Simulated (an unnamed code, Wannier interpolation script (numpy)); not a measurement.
# Strain and the Hall conductivities of AgBr

Aim: follow the Hall conductivities of AgBr as the cell is strained.

Main program and level: unnamed code; PBE, plane waves, spinors with spin–orbit coupling; Wannier interpolation.

The database entry behind the starting cell differs from later determinations by our own check (about 0.6 % short of the room-temperature cell), so it need not match the best structure at ambient conditions.

## 1. The structure

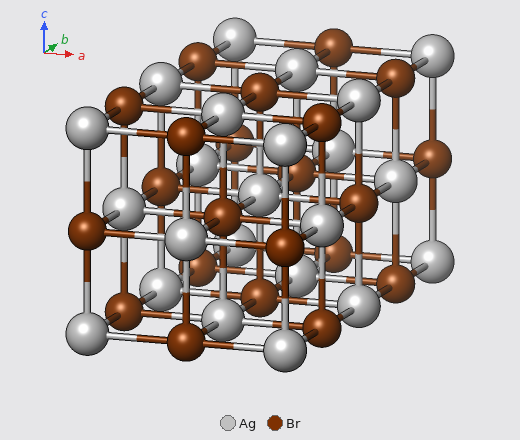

The starting structure, seen slightly off an axis (silver light grey, bromine brown). 1×2×1 cells are drawn. This picture shows the conventional cell, with its axes. Some periodic images of atoms are drawn too.

The cell is taken from the Crystallography Open Database. 

## 2. Self-consistent run, the unnamed code

Without spin–orbit coupling the spin Hall conductivity of a non-magnetic crystal vanishes, so the run uses two-component states. It also sets the energy scale for the windows of the Wannier step. A path through the zone is solved too, as a test for the model.

input.yaml

```yaml
crystal:
  lattice:
    - [0.0, 2.87015, 2.87015]
    - [2.87015, 0.0, 2.87015]
    - [2.87015, 2.87015, 0.0]
  atoms:
    - { symbol: Ag, position: [0.0, 0.0, 0.0] }
    - { symbol: Br, position: [0.5, 0.5, 0.5] }
kpoints:
  mp_grid: { grid: [6, 6, 6] }
  band_path:
    path:
      - [0.0, 0.0, 0.0]
      - [0.5, 0.0, 0.5]
      - [0.625, 0.25, 0.625]
      - [0.375, 0.375, 0.75]
      - [0.0, 0.0, 0.0]
      - [0.5, 0.5, 0.5]
    npoints: 15
scf:
  occupations: { method: fermi_dirac, width: 0.05 }
  n_extra_bands: 4
  max_iter: 120
hamiltonian:
  xc: pbe
magnetization:
  noncollinear: true
  spin_orbit: true
output:
  write_bands: true
  eigenvalues: true
checkpoint:
  write: ck
```

Launch:

```console
$ dft run input.yaml --threads 2 --pin off --max-ram 5120MiB --backend cpu --events-out ev --progress --plain --runs-dir out
```

Numbers of over 12 decimals in the logs are rounded to 6 here.

Output:

```text
scf.n_extra_bands = 4 over 26 filled bands (N_el = 26.0): the run solves 30 bands
Engine: dft, aarch64-unknown-linux-gnu
Pseudopotentials: kind: paw_fr
Pseudopotential: Ag, paw_fr, valence charge 19, recommended cutoff 420 eV (normal), Ag.paw#standard-fr
Pseudopotential: Br, paw_fr, valence charge 7, recommended cutoff 420 eV (normal), Br.paw#standard-fr
Functional definition: PBE
[...]
--- Band table (eV; the first three rows and the last of 16) ---
  k-point 0: bands = [... 22 lower, 6.4541, 6.4541, 6.4541, 6.4541, 8.8817, 8.8817, 18.1053, 18.1053]
  k-point 1: bands = [... 22 lower, 6.9067, 6.9067, 7.0914, 7.0914, 10.1962, 10.1962, 16.2369, 16.2369]
  k-point 2: bands = [... 22 lower, 7.7748, 7.7748, 7.9260, 7.9260, 11.7048, 11.7048, 14.8496, 14.8496]
  k-point 15: bands = [... 22 lower, 6.0624, 6.0624, 6.6129, 6.6129, 11.2229, 11.2229, 15.4668, 15.4668]
[key lines of the parts left out:]
SCF converged after 7 iterations
Magnetization: |M| = 0.0000 μB,  M = (+0.0000, +0.0000, +0.0000) μB
Free energy (F): -10377.050862 eV
Fermi energy:    8.630835 eV
```

Elapsed: 8.6 s, on 2 threads of Arm Neoverse V1, shared host; peak memory 0.5 GiB.

This step gave:

* Fermi energy: 8.631 eV
* gap, the smaller of mesh and path: 0.587 eV

The run, held to time reversal, converged; its Fermi energy lies at 8.63 eV on this program's zero.

## 3. Overlaps and projections

Hall sums need up to millions of k-points, far too many to solve directly. Wannier functions carry the Hamiltonian from a coarse mesh to any point. States in the frozen window are kept exactly on the mesh, and the wide outer window gives the s and p orbitals states to project on.

Trial orbitals: Ag 5s, Ag 4d, Br 4s and Br 4p (20 spinor functions). The windows are counted from 8.59 eV, midway between the highest filled and the lowest empty state of the run before: outer to 10.0 eV above it, frozen to -0.1 eV.

input.yaml, the sections that differ from step 2:

```yaml
kpoints:
  mp_grid: { grid: [6, 6, 6] }
checkpoint:
  read: ck
output:
  wannier:
    kmesh: [4, 4, 4]
    projections:
      - { species: Ag, l: s, shell: 5 }
      - { species: Ag, l: d, shell: 4 }
      - { species: Br, l: s, shell: 4 }
      - { species: Br, l: p, shell: 4 }
    seedname: w
    disentanglement: { window: [-7.02, 18.59], frozen_window: [-7.02, 8.53] }
# crystal, scf, hamiltonian, magnetization: as in step 2
```

Output:

```text
[...]
Crystal: 2 atoms, lattice volume = 47.287 Å³
Basis set: ecut = 420 eV, 941 PW (Γ)
Bands: 30, of which v1, the nominal top of the filled ones, is band 26 counted from 1 (25 counted from 0)
Symmetry: 48 space group operations + 48 with time reversal
[...]
k-points: 16 of 216
Projection manifold: j_resolved (fully-relativistic pseudo-atomic orbitals)
[...]
--- Band table (eV; the first three rows and the last of 16) ---
  k-point 0: bands = [... 22 lower, 6.4541, 6.4541, 6.4541, 6.4541, 8.8817, 8.8817, 18.1053, 18.1053]
  k-point 1: bands = [... 22 lower, 6.9067, 6.9067, 7.0914, 7.0914, 10.1962, 10.1962, 16.2370, 16.2370]
  k-point 2: bands = [... 22 lower, 7.7748, 7.7748, 7.9260, 7.9260, 11.7048, 11.7048, 14.8497, 14.8497]
  k-point 15: bands = [... 22 lower, 6.0624, 6.0624, 6.6129, 6.6129, 11.2229, 11.2229, 15.4669, 15.4669]
[key lines of the parts left out:]
SCF converged after 3 iterations
Magnetization: |M| = 0.0000 μB,  M = (+0.0000, +0.0000, +0.0000) μB
Free energy (F): -10377.050862 eV
Fermi energy:    8.630838 eV
```

It took 7 s on 2 threads; peak memory 0.51 GiB; 13 s of CPU time.

The run warns that some states missed the solver's threshold; the test on the path below shows whether that reached the model.

The run wrote the overlaps, projections and energies for the next step.

## 4. Sums over the zone

The spin Berry curvature peaks sharply where spin–orbit coupling splits states near the Fermi energy, so the sum is repeated on finer meshes, and a temperature smooths the occupation step.

A script picks the subspace from the projections, lowers the spread by a short descent, and takes spin and orbital operators from the orthonormalised projections. Pairs of states closer than 0.02 eV are damped in the spin and orbital sums (the key broadening serves the optics alone). Meshes are rounded to multiples of the Wannier mesh, and the results are averaged over the point group, which imposes its zeros and equalities. The tops of the windows are set anew from the energies on the Wannier mesh. 

berry.in

```
seed = w
model = projections
fermi_energy = 8.58811
temperature = 300
threads = 2
meshes = 28 28 28  64 64 64  96 96 96
reduce_mesh = true
outer_window = -7.02 17.80
frozen_window = -7.02 8.78
subspace_iterations = 15
spread_steps = 150
start = atomic
broadening = 0.1
bands_file = bands.tsv
path = 0 0 0  0.5 0 0.5  0.625 0.25 0.625  0.375 0.375 0.75  0 0 0  0.5 0.5 0.5
check_window = 0.59
```

Launch:

```console
$ python berry.py berry.in
```

Output:

```text
Wannier interpolation of Berry-phase quantities

 bands 36, functions 20, k-points 64 (4 4 4), neighbours 8
 states in the outer window: 20 to 26; frozen: 18 to 18
 subspace: Omega_I = 20.1091 A^2 after 15 iterations; least singular value of the projections 5.31e-01; spread descent 13 steps; share on the trial orbitals 0.9961
 total spread 24.1734 A^2
   n      centre (A)                     spread (A^2)
   1    0.0000    0.0000    0.0000     2.7169
   2    0.0000    0.0000    0.0000     2.7169
   3    0.0000    0.0000    0.0000     0.7175
   4    0.0000    0.0000    0.0000     0.7175
   5    0.0000    0.0000    0.0000     0.7139
   6    0.0000    0.0000    0.0000     0.7139
[...]
sums are averaged over 96 operations of the point group (48 with time reversal)

 bands on the path within 0.59 eV of the Fermi level: miss against the run's own, r.m.s. 5.5 meV, largest 14 meV (76 levels)
 model ready after 1 s

 anomalous Hall conductivity at the Fermi level (S/cm)
   mesh            T = 0: yz          zx          xy    |  T: yz          zx          xy       seconds   points summed
   28   28   28          0.0         0.0         0.0  |         0.0         0.0         0.0       9.4     21952
   64   64   64          0.0         0.0         0.0  |         0.0         0.0         0.0       4.1      9280
   96   96   96          0.0         0.0         0.0  |         0.0         0.0         0.0      11.5     26432
 mesh 28 28 28: spin Hall z:xy x:yz y:zx      -8.9      -8.9      -8.9; orbital     -60.6     -60.6     -60.6; Nernst   0.000   0.000   0.000
 mesh 64 64 64: spin Hall z:xy x:yz y:zx      -8.9      -8.9      -8.9; orbital     -60.6     -60.6     -60.6; Nernst   0.000   0.000   0.000
 mesh 96 96 96: spin Hall z:xy x:yz y:zx      -8.9      -8.9      -8.9; orbital     -60.6     -60.6     -60.6; Nernst   0.000   0.000   0.000
 largest part removed by the averaging on the shifted mesh 28 28 28 (noise of model and mesh): ahc 0, shc 0, ohc 0

 at the Fermi level, T = 300 K: states below 18.000, density of states 0.000 /eV a cell
[...]
plasma energies xx yy zz (eV):    0.001    0.001    0.001
[...]
spin Hall conductivity ((hbar/e) S/cm); rows current, columns field
   x         0.0        0.0        0.0
             0.0        0.0       -8.9
             0.0        8.9        0.0
   y         0.0        0.0        8.9
             0.0        0.0        0.0
            -8.9        0.0        0.0
   z         0.0       -8.9        0.0
             8.9        0.0        0.0
             0.0        0.0        0.0
 orbital (atom-centred) Hall conductivity ((hbar/e) S/cm); rows current, columns field
   x         0.0        0.0        0.0
             0.0        0.0      -60.6
             0.0       60.6        0.0
   y         0.0        0.0       60.6
             0.0        0.0        0.0
           -60.6        0.0        0.0
   z         0.0      -60.6        0.0
            60.6        0.0        0.0
             0.0        0.0        0.0
[...]
done after 26 s
```

The job ended after 27 s (2 threads; peak memory 0.16 GiB; 51 s of CPU time).

The frozen window ends too close to the Fermi energy, so its sums are not taken as properties.

Numbers from this step:

| Item | Value |
| --- | --- |
| least singular value of the projections | 0.5307 |
| miss along the path near the Fermi energy, r.m.s. | 0.005461 eV |
| miss along the path near the Fermi energy, largest | 0.01399 eV |

## 5. Self-consistent run, the unnamed code

The cell is changed (volume strain +0.030, counted from the unstrained cell), and the chain is run anew.

The cell differs from the one that the last finished run ended in (a 4.059 → 4.099 Å, b 4.059 → 4.099 Å, c 4.059 → 4.099 Å).

input.yaml, the sections that differ from step 3:

```yaml
crystal:
  lattice:
    - [0.0, 2.89856917, 2.89856917]
    - [2.89856917, 0.0, 2.89856917]
    - [2.89856917, 2.89856917, 0.0]
  atoms:
    - { symbol: Ag, position: [0.0, 0.0, 0.0] }
    - { symbol: Br, position: [0.5, 0.5, 0.5] }
kpoints:
  mp_grid: { grid: [6, 6, 6] }
  band_path:
    path:
      - [0.0, 0.0, 0.0]
      - [0.5, 0.0, 0.5]
      - [0.625, 0.25, 0.625]
      - [0.375, 0.375, 0.75]
      - [0.0, 0.0, 0.0]
      - [0.5, 0.5, 0.5]
    npoints: 15
output:
  write_bands: true
  eigenvalues: true
checkpoint:
  write: ck
# scf, hamiltonian, magnetization: as in step 3
```

Launch:

```console
$ dft run input.yaml --threads 2 --pin off --max-ram 5120MiB --backend cpu --events-out ev --progress --plain --runs-dir out
```

Output:

```text
[...]
Crystal: 2 atoms, lattice volume = 48.706 Å³
Basis set: ecut = 420 eV, 941 PW (Γ)
Bands: 30, of which v1, the nominal top of the filled ones, is band 26 counted from 1 (25 counted from 0)
Symmetry: 48 space group operations + 48 with time reversal
[...]
k-points: 16 of 216
Projection manifold: j_resolved (fully-relativistic pseudo-atomic orbitals)
[...]
--- Band table (eV; the first three rows and the last of 16) ---
  k-point 0: bands = [... 22 lower, 6.0673, 6.0673, 6.0673, 6.0673, 8.3980, 8.3980, 17.6233, 17.6233]
  k-point 1: bands = [... 22 lower, 6.4830, 6.4830, 6.6679, 6.6679, 9.6809, 9.6809, 15.7658, 15.7658]
  k-point 2: bands = [... 22 lower, 7.3052, 7.3052, 7.4574, 7.4574, 11.2147, 11.2147, 14.2981, 14.2981]
  k-point 15: bands = [... 22 lower, 5.6700, 5.6700, 6.2060, 6.2060, 10.7340, 10.7340, 15.0035, 15.0035]
[key lines of the parts left out:]
SCF converged after 7 iterations
Magnetization: |M| = 0.0000 μB,  M = (+0.0000, +0.0000, +0.0000) μB
Free energy (F): -10377.065084 eV
Fermi energy:    8.144447 eV
```

Run time: 7.6 s. Hardware: 2 threads; peak memory 0.49 GiB.

Read from the output:

| Item | Value |
| --- | --- |
| Fermi energy | 8.144 eV |
| gap, the smaller of mesh and path | 0.594 eV |

The run, held to time reversal, converged; its Fermi energy lies at 8.14 eV on this program's zero.

## 6. The Wannier set

The Wannier step is made anew for this run.

Trial orbitals: Ag 5s, Ag 4d, Br 4s and Br 4p (20 spinor functions). The windows are counted from 8.10 eV, midway between the highest filled and the lowest empty state of the run before: outer to 10.0 eV above it, frozen to -0.1 eV.

input.yaml, the sections that differ from step 5:

```yaml
kpoints:
  mp_grid: { grid: [6, 6, 6] }
checkpoint:
  read: ck
output:
  wannier:
    kmesh: [4, 4, 4]
    projections:
      - { species: Ag, l: s, shell: 5 }
      - { species: Ag, l: d, shell: 4 }
      - { species: Br, l: s, shell: 4 }
      - { species: Br, l: p, shell: 4 }
    seedname: w
    disentanglement: { window: [-7.32, 18.1], frozen_window: [-7.32, 8.05] }
# crystal, scf, hamiltonian, magnetization: as in step 5
```

Output:

```text
[...]
Crystal: 2 atoms, lattice volume = 48.706 Å³
Basis set: ecut = 420 eV, 941 PW (Γ)
Bands: 30, of which v1, the nominal top of the filled ones, is band 26 counted from 1 (25 counted from 0)
Symmetry: 48 space group operations + 48 with time reversal
[...]
k-points: 16 of 216
Projection manifold: j_resolved (fully-relativistic pseudo-atomic orbitals)
[...]
--- Band table (eV; the first three rows and the last of 16) ---
  k-point 0: bands = [... 22 lower, 6.0673, 6.0673, 6.0673, 6.0673, 8.3980, 8.3980, 17.6233, 17.6233]
  k-point 1: bands = [... 22 lower, 6.4830, 6.4830, 6.6679, 6.6679, 9.6810, 9.6810, 15.7659, 15.7659]
  k-point 2: bands = [... 22 lower, 7.3052, 7.3052, 7.4574, 7.4574, 11.2148, 11.2148, 14.2982, 14.2982]
  k-point 15: bands = [... 22 lower, 5.6699, 5.6699, 6.2059, 6.2059, 10.7340, 10.7340, 15.0035, 15.0035]
[key lines of the parts left out:]
SCF converged after 3 iterations
Magnetization: |M| = 0.0000 μB,  M = (+0.0000, +0.0000, +0.0000) μB
Free energy (F): -10377.065084 eV
Fermi energy:    8.144456 eV
```

The job ended after 7.4 s (2 threads; peak memory 0.51 GiB; 14 s of CPU time).

The run warns that some states missed the solver's threshold; the test on the path below shows whether that reached the model.

The run wrote the overlaps, projections and energies for the next step.

## 7. Sums over the zone

The script again builds its own model from the overlaps and sums it.

berry.in

```
seed = w
model = projections
fermi_energy = 8.10115
temperature = 300
threads = 2
meshes = 28 28 28  64 64 64  92 92 92
reduce_mesh = true
outer_window = -7.32 17.28
frozen_window = -7.32 8.30
subspace_iterations = 15
spread_steps = 150
start = atomic
broadening = 0.1
bands_file = bands.tsv
path = 0 0 0  0.5 0 0.5  0.625 0.25 0.625  0.375 0.375 0.75  0 0 0  0.5 0.5 0.5
check_window = 0.6
```

Launch:

```console
$ python berry.py berry.in
```

Output:

```text
Wannier interpolation of Berry-phase quantities

 bands 36, functions 20, k-points 64 (4 4 4), neighbours 8
 states in the outer window: 20 to 26; frozen: 18 to 18
 subspace: Omega_I = 20.1025 A^2 after 15 iterations; least singular value of the projections 5.42e-01; spread descent 13 steps; share on the trial orbitals 0.9962
 total spread 24.1445 A^2
   n      centre (A)                     spread (A^2)
   1    0.0000    0.0000    0.0000     2.7092
   2    0.0000    0.0000    0.0000     2.7092
   3    0.0000    0.0000    0.0000     0.7152
   4    0.0000    0.0000    0.0000     0.7152
   5    0.0000    0.0000    0.0000     0.7118
   6    0.0000    0.0000    0.0000     0.7118
[...]
sums are averaged over 96 operations of the point group (48 with time reversal)

 bands on the path within 0.6 eV of the Fermi level: miss against the run's own, r.m.s. 4.6 meV, largest 12 meV (76 levels)
 model ready after 1 s

 anomalous Hall conductivity at the Fermi level (S/cm)
   mesh            T = 0: yz          zx          xy    |  T: yz          zx          xy       seconds   points summed
   28   28   28          0.0         0.0         0.0  |         0.0         0.0         0.0       9.6     21952
   64   64   64          0.0         0.0         0.0  |         0.0         0.0         0.0       4.2      9280
   92   92   92          0.0         0.0         0.0  |         0.0         0.0         0.0      10.5     23296
 mesh 28 28 28: spin Hall z:xy x:yz y:zx      -8.7      -8.7      -8.7; orbital     -62.1     -62.1     -62.1; Nernst   0.000   0.000   0.000
 mesh 64 64 64: spin Hall z:xy x:yz y:zx      -8.7      -8.7      -8.7; orbital     -62.1     -62.1     -62.1; Nernst   0.000   0.000   0.000
 mesh 92 92 92: spin Hall z:xy x:yz y:zx      -8.7      -8.7      -8.7; orbital     -62.1     -62.1     -62.1; Nernst   0.000   0.000   0.000
 largest part removed by the averaging on the shifted mesh 28 28 28 (noise of model and mesh): ahc 0, shc 0, ohc 0

 at the Fermi level, T = 300 K: states below 18.000, density of states 0.000 /eV a cell
[...]
plasma energies xx yy zz (eV):    0.001    0.001    0.001
[...]
spin Hall conductivity ((hbar/e) S/cm); rows current, columns field
   x         0.0        0.0        0.0
             0.0        0.0       -8.7
             0.0        8.7        0.0
   y         0.0        0.0        8.7
             0.0        0.0        0.0
            -8.7        0.0        0.0
   z         0.0       -8.7        0.0
             8.7        0.0        0.0
             0.0        0.0        0.0
 orbital (atom-centred) Hall conductivity ((hbar/e) S/cm); rows current, columns field
   x         0.0        0.0        0.0
             0.0        0.0      -62.1
             0.0       62.1        0.0
   y         0.0        0.0       62.1
             0.0        0.0        0.0
           -62.1        0.0        0.0
   z         0.0      -62.1        0.0
            62.1        0.0        0.0
             0.0        0.0        0.0
[...]
done after 26 s
```

Run time: 26 s. Hardware: 2 threads; peak memory 0.16 GiB; 50 s of CPU time.

The frozen window ends too close to the Fermi energy, so its sums are not taken as properties.

Read from the output:

```yaml
least_singular_value_of_the_projections: 0.5418
miss_along_the_path_near_the_fermi_energy_r_m_s: 0.004589 eV
miss_along_the_path_near_the_fermi_energy_largest: 0.01247 eV
```

## 8. Self-consistent run, the unnamed code

The cell is changed (volume strain +0.060, counted from the unstrained cell), and the chain is run anew.

The cell differs from the one that the last finished run ended in (a 4.099 → 4.139 Å, b 4.099 → 4.139 Å, c 4.099 → 4.139 Å).

input.yaml, the sections that differ from step 6:

```yaml
crystal:
  lattice:
    - [0.0, 2.92644174, 2.92644174]
    - [2.92644174, 0.0, 2.92644174]
    - [2.92644174, 2.92644174, 0.0]
  atoms:
    - { symbol: Ag, position: [0.0, 0.0, 0.0] }
    - { symbol: Br, position: [0.5, 0.5, 0.5] }
kpoints:
  mp_grid: { grid: [6, 6, 6] }
  band_path:
    path:
      - [0.0, 0.0, 0.0]
      - [0.5, 0.0, 0.5]
      - [0.625, 0.25, 0.625]
      - [0.375, 0.375, 0.75]
      - [0.0, 0.0, 0.0]
      - [0.5, 0.5, 0.5]
    npoints: 15
output:
  write_bands: true
  eigenvalues: true
checkpoint:
  write: ck
# scf, hamiltonian, magnetization: as in step 6
```

Launch:

```console
$ dft run input.yaml --threads 2 --pin off --max-ram 5120MiB --backend cpu --events-out ev --progress --plain --runs-dir out
```

Output:

```text
[...]
Crystal: 2 atoms, lattice volume = 50.124 Å³
Basis set: ecut = 420 eV, 941 PW (Γ)
Bands: 30, of which v1, the nominal top of the filled ones, is band 26 counted from 1 (25 counted from 0)
Symmetry: 48 space group operations + 48 with time reversal
[...]
k-points: 16 of 216
Projection manifold: j_resolved (fully-relativistic pseudo-atomic orbitals)
[...]
--- Band table (eV; the first three rows and the last of 16) ---
  k-point 0: bands = [... 22 lower, 5.7041, 5.7041, 5.7041, 5.7041, 7.9467, 7.9467, 17.1692, 17.1692]
  k-point 1: bands = [... 22 lower, 6.0836, 6.0836, 6.2694, 6.2694, 9.1986, 9.1986, 15.3193, 15.3193]
  k-point 2: bands = [... 22 lower, 6.8628, 6.8628, 7.0163, 7.0163, 10.7501, 10.7501, 13.7816, 13.7816]
  k-point 15: bands = [... 22 lower, 5.2983, 5.2983, 5.8208, 5.8208, 10.2730, 10.2730, 14.5656, 14.5656]
[key lines of the parts left out:]
SCF converged after 7 iterations
Magnetization: |M| = 0.0000 μB,  M = (+0.0000, +0.0000, +0.0000) μB
Free energy (F): -10377.068066 eV
Fermi energy:    7.688789 eV
```

It took 7.8 s on 2 threads; peak memory 0.49 GiB; 15 s of CPU time.

This step gave:

* Fermi energy: 7.689 eV
* gap, the smaller of mesh and path: 0.603 eV

The run, held to time reversal, converged; its Fermi energy lies at 7.69 eV on this program's zero.

[end of part 1 of 2]

[Logs and program files are shortened in this print: banners, set-up blocks, solver, clock and traceback lines can be left out without a mark of their own.]

[Logs are printed without paths, hosts, clocks, repeated set-up lines and the standing remarks that a program may print on its own settings, such as how far it seeks lower states.]

[Hosts, paths, dates, database ids (printed as entryN), source tags and the programs' standing remarks are cut or masked in the printed files.]

[Where a cell is said to come from a database of computed structures, the database is the Materials Project.]

[Lattice constants of own cells that a recipe calls measured were typed without a cited source.]
